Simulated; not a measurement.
# NiH₂O₂: which moments are parallel?

NiH₂O₂ in the monoclinic space group C2. Collinear spins, PBE+U. Arrows show the moments; their direction in space is only a way to draw them. Other atoms are drawn small. Thin lines mark a cell that repeats in the calculation.

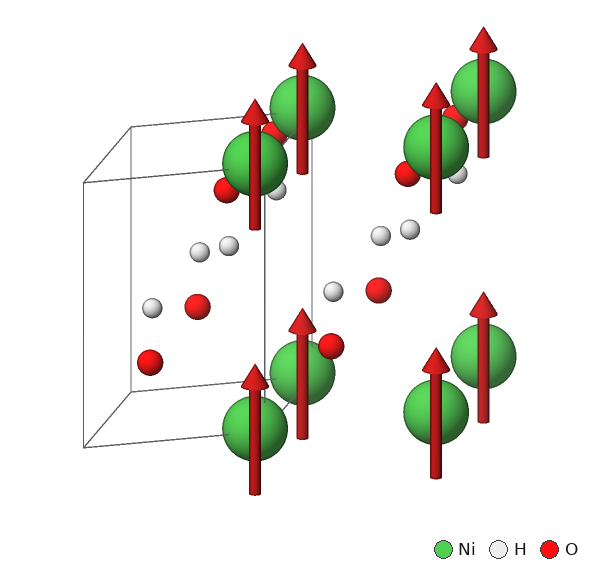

The Ni atoms carry 1.70 μB each, as the program attributes them to the atoms. The cell that ran holds one such atom, so the moments of all Ni atoms are parallel by construction. One run doesn't tell whether another order has a lower energy.

Run time: 33 s on 4 threads of Arm Neoverse V1, shared host (SCF, PBE+U, spin-polarised, NiH2O2, 5 atoms, k-mesh 12×12×8, cutoff 420 eV).
